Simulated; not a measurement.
## Single-point calculation, with input and output: ScPt

The run: single-point calculation of ScPt (2 atoms in the cell). Method and program: DFT r2SCAN, scalar-relativistic, plane waves, PAW, no spin polarisation.

The structure derives from an entry of the Crystallography Open Database. It belongs to a series of runs on one base structure; here: strain -0.025 along x and y, +0.000 along z, atoms carried along.

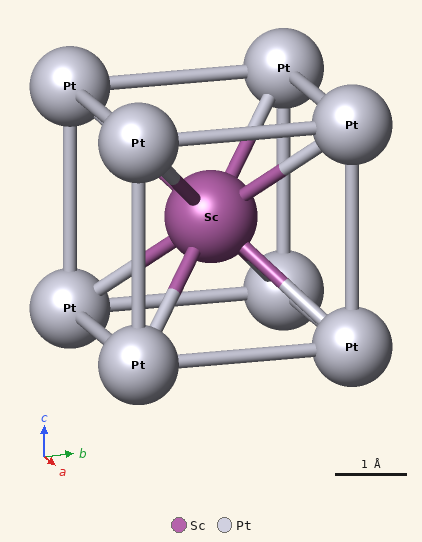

Fig. 1: The input geometry (ball-and-stick view of the cell of the calculation, seen slightly off an axis). An atom can appear more than once, as a periodic image. Near neighbours in the periodic cell (some may lie outside the picture): Sc has 8 Pt at 2.78 Å and 6 Sc at 3.19 to 3.27 Å; Pt has 6 Pt at 3.19 to 3.27 Å and 8 Sc at 2.78 Å.

The input
```yaml
crystal:
  lattice:
    - [3.18825, 0.0, 0.0]
    - [0.0, 3.18825, 0.0]
    - [0.0, 0.0, 3.27]
  atoms:
    - { symbol: Sc, position: [0.5, 0.5, 0.5] }
    - { symbol: Pt, position: [0.0, 0.0, 0.0] }
basis:
  ecutwfc: 500
kpoints:
  mp_grid: { grid: [14, 14, 14] }
hamiltonian:
  xc: r2scan
scf:
  occupations: { method: gaussian, width: 0.15 }
output:
  forces: true
  stress: true
  eigenvalues: true
```

Machine: 1 thread of Oxide Virtual Turin-like (Zen 5), 32 GiB of memory available, shared host.

Launched with:
```bash
dft run input.yaml --threads 1 --pin off --max-ram 2560MiB --backend cpu --events-out ev --progress --plain --runs-dir out
```

The program's output
```
Engine: dft, x86_64-unknown-linux-gnu
Pseudopotentials: kind: paw
Pseudopotential: Sc, paw, valence charge 11, recommended cutoff 500 eV (meta_gga), Sc.paw
Pseudopotential: Pt, paw, valence charge 18, recommended cutoff 500 eV (meta_gga), Pt.paw
Functional definition: r2SCAN
  parameter k0 = 0.174
  parameter k1 = 0.065
  parameter a1 = 4.9479
  exchange = r2scan_x(k0 = k0, k1 = k1, a1 = a1)
  correlation = r2scan_c
Crystal: 2 atoms, lattice volume = 33.239 Å³
Basis set: ecut = 500 eV, 855 PW (Γ), exchange–correlation on 96×96×96 points (64 copies of the dense FFT grid, shifted against one another)
Bands: 19, of which v1, the nominal top of the filled ones, is band 15 counted from 1 (14 counted from 0)
Symmetry: 16 space group operations
Space group: P4/mmm (ITA 123), of the structure as read, at distance tolerance 3.2e-5 Å
k-points: 288 of 2744
Non-local potential: Sc, projectors of the file, l = 0: 3, l = 1: 2, l = 2: 3, l = 3: 1
Non-local potential: Pt, projectors of the file, l = 0: 3, l = 1: 2, l = 2: 2, l = 3: 1
PAW form: soft (Blöchl's): semilocal exchange-correlation on the pseudo side does not see the compensation charge
PAW frozen core: Sc, regenerated for the run's functional (the file was generated under x = pbe(κ = 0.804, μ = 0.2195149727645171), c = pbe(β = 0.06672455060314922))
PAW frozen core: Pt, regenerated for the run's functional (the file was generated under x = pbe(κ = 0.804, μ = 0.2195149727645171), c = pbe(β = 0.06672455060314922))
PAW one-centre angular grid: Sc, 590 points (default); XC on 160 Gauss nodes
PAW one-centre angular grid: Pt, 590 points (default); XC on 160 Gauss nodes
Initial density: superposition of atomic densities (neutral atoms: chi_scale 0, normalization atom), corrected by the library's trained network
Initial wavefunctions: pseudopotential atomic-orbital guess
Functional: x = r2scan, c = r2scan; τ floored in thin density (d = 2e-4 eV/Å³)
SCF iter   1: F=—  HF=-14679.932005 eV  |F-HF|=—  |Δ(HF+E_count)|=         —  Δρ=2.00e-2  dr2=2.32e-1  dr2_τ=3.44e-2  ethr=1.77e-3  ⟨swp⟩=4.7  Hψ=21620  notcnv=0
preconditioner: auto → none  [metal: Δε(μ)=0.006 eV  Ē_g=6.603 eV  σ=0.150 eV  W_gap=0.02  n_scr=6 (ndim 8)  ℏωp=23.2 eV  f_vac=0.000  D(μ)=0.93/eV (n_scr^D=6)  sad-step TF]
SCF iter   2: F=—  HF=-14679.937005 eV  |F-HF|=—  |Δ(HF+E_count)|=   5.00e-3  Δρ=5.67e-3  dr2=1.76e-2  dr2_τ=5.66e-3  ethr=8.01e-4  ⟨swp⟩=2.0  Hψ=8907  notcnv=0  defer=82
SCF iter   3: F=—  HF=-14679.937312 eV  |F-HF|=—  |Δ(HF+E_count)|=   3.07e-4  Δρ=2.69e-3  dr2=2.03e-3  dr2_τ=3.11e-4  ethr=6.07e-5  ⟨swp⟩=2.0  Hψ=8734  notcnv=0  defer=82
SCF iter   4: F=—  HF=-14679.937735 eV  |F-HF|=—  |Δ(HF+E_count)|=   4.23e-4  Δρ=1.24e-3  dr2=4.54e-4  dr2_τ=3.50e-5  ethr=7.00e-6  ⟨swp⟩=2.5  Hψ=8251  notcnv=0  defer=82
SCF iter   5: F=—  HF=-14679.937778 eV  |F-HF|=—  |Δ(HF+E_count)|=   4.34e-5  Δρ=2.75e-4  dr2=2.67e-5  dr2_τ=2.94e-6  ethr=1.56e-6  ⟨swp⟩=2.0  Hψ=7267  notcnv=0  defer=82
SCF iter   6: F=—  HF=-14679.937798 eV  |F-HF|=—  |Δ(HF+E_count)|=   1.99e-5  Δρ=4.35e-5  dr2=5.86e-7  dr2_τ=1.07e-7  ethr=9.19e-8  ⟨swp⟩=2.0  Hψ=7330  notcnv=0  defer=82
SCF iter   7: F=-14679.937799 eV  HF=-14679.937799 eV  |F-HF|=2.96e-8  |Δ(HF+E_count)|=   5.76e-7  Δρ=1.08e-5  dr2=3.08e-8  dr2_τ=1.36e-9  ethr=3.45e-10  ⟨swp⟩=6.0  Hψ=22657  notcnv=0
SCF 1 converged in 7 iterations: F = -14679.937799 eV  dr2 = 3.08e-8
  greatest PAW one-centre occupation: 1.000 electrons in one spin orbital (limit 2), on the Pt atom at site 1 (counted from 0), in its partial waves of l = 0
```

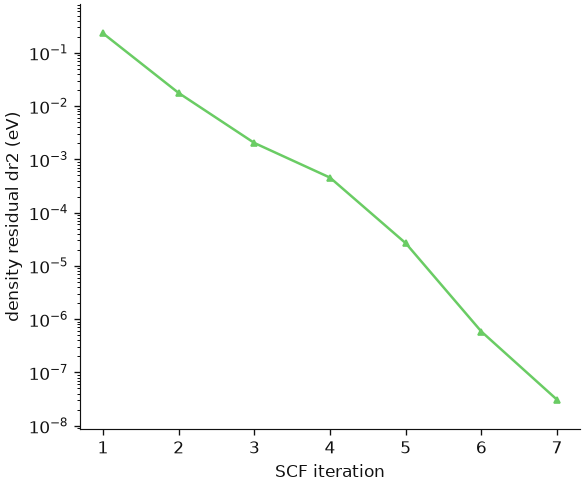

Fig. 2: Convergence of the self-consistent field: density residual dr2 against the SCF iteration. The residual falls at every step.

```
SCF converged after 7 iterations
Free energy (F): -14679.937799 eV
Harris-Foulkes:  -14679.937799 eV  (|F-HF|=2.96e-8)
Internal energy: -14679.925720 eV  (E = F + TS)
E sigma→0 (E₀):  -14679.931759 eV
Entropy (-TS):   -0.012078 eV (-6.039 meV/atom)
Fermi energy:    18.280394 eV
--- Per-component energies (eV) ---
  E_band       = -332.019962
  E_kinetic    = 905.305108
  E_local      = -2414.436822  (includes V_loc(G=0)·N_el)
  E_nonlocal   = 281.262105
  E_hartree    = 884.936206
  E_xc         = -354.141599
  E_vxc        = -485.394223  (∫ρ·V_xc dr)
  E_paw        = -10444.085008  (= ΣΔE_a)
  E_vpaw       = -420.324025  (= ΣTr[D̂ρ^β])
  E_aug_tail   = 0.000147  (compensation charges beyond the density's cutoff)
  E_vtau       = 31.691964  (kinetic-family band-sum trace: ∫τ·v_τ [+ j·A + Jᵃ·Aᵃ] dr)
  E_ewald      = -3538.295871
  E_core_change = -0.469986  (= ΣΔE_core)
  E_smearing   = -0.012078  (= −TS)
  E_closure    = 0.000000  (closes the sum)
  Σ components = -14679.937799   (vs F -14679.937799, Δ=0.00e0)
--- Forces (eV/Å), atoms counted from 1 ---
  atom   1  Sc     0.00000000    -0.00000000    -0.00000000
  atom   2  Pt    -0.00000000     0.00000000     0.00000000
  max |Σ_I F_I| component: 3.83e-29 eV/Å
--- Stress (GPa, compression-positive) ---
       11.971320      -0.000000       0.000000
       -0.000000      11.971320      -0.000000
        0.000000      -0.000000       9.242580
  P = ⅓ Tr σ = 11.0617 GPa (110.617 kbar)
--- Band table (eV; the first three rows and the last of 288) ---
  k-point 0: bands = ["-82.6151", "-36.2353", "-36.2189", "-36.2189", "-33.6562", "-11.2037", "-11.1835", "-11.1835", "9.4430", "12.3845", "12.4039", "15.0426", "15.0426", "15.2004", "19.9019", "20.1236", "22.1144", "22.1256", "22.1256"]
  k-point 1: bands = ["-82.6150", "-36.2381", "-36.2187", "-36.2187", "-33.6542", "-11.2166", "-11.1831", "-11.1831", "9.5417", "12.4381", "12.4485", "15.0244", "15.0244", "15.2180", "19.8216", "20.1290", "21.9146", "21.9146", "22.0771"]
  k-point 2: bands = ["-82.6149", "-36.2461", "-36.2182", "-36.2182", "-33.6487", "-11.2526", "-11.1820", "-11.1820", "9.8294", "12.5372", "12.6350", "14.9740", "14.9740", "15.2682", "19.5953", "20.1104", "21.4294", "21.4294", "21.9722"]
  k-point 287: bands = ["-82.6109", "-36.2678", "-36.2678", "-36.2677", "-33.5804", "-11.4221", "-11.4221", "-11.3797", "13.3694", "13.4568", "13.4568", "16.5207", "16.5831", "16.6805", "16.6985", "16.6985", "21.7837", "22.3403", "22.4582"]
```

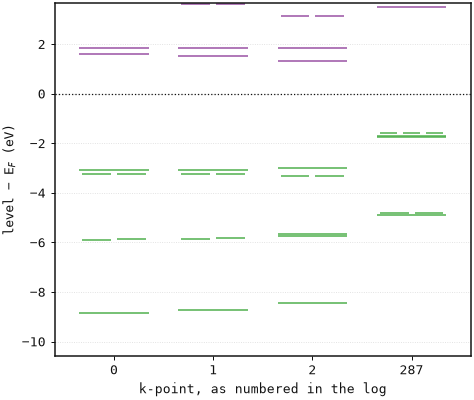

Fig. 3: Kohn–Sham levels near the Fermi level (dotted) at the few k-points that the log prints; levels within 0.02 eV of each other stand side by side. The system is metallic on the full mesh.

Results in brief

```json
{"quantity": "outcome", "value": "converged"}
{"quantity": "space group (tolerance 0.01 Å)", "value": "P4/mmm (123)"}
{"quantity": "electrons treated", "value": "29"}
{"quantity": "free energy", "value": "−14679.9378 eV"}
{"quantity": "Fermi energy", "value": "18.280 eV"}
{"quantity": "gap on the k-point mesh", "value": "none (metallic)"}
{"quantity": "pressure", "value": "11.06 GPa"}
{"quantity": "largest force (length of the vector)", "value": "under 0.001 eV/Å"}
{"quantity": "wall time", "value": "10 s"}
{"quantity": "peak memory", "value": "0.57 GiB"}
```

Remarks

Spin–orbit coupling is left out, which matters for Pt. The cell is under a pressure of 11.1 GPa at this level, so it is not at its equilibrium volume.
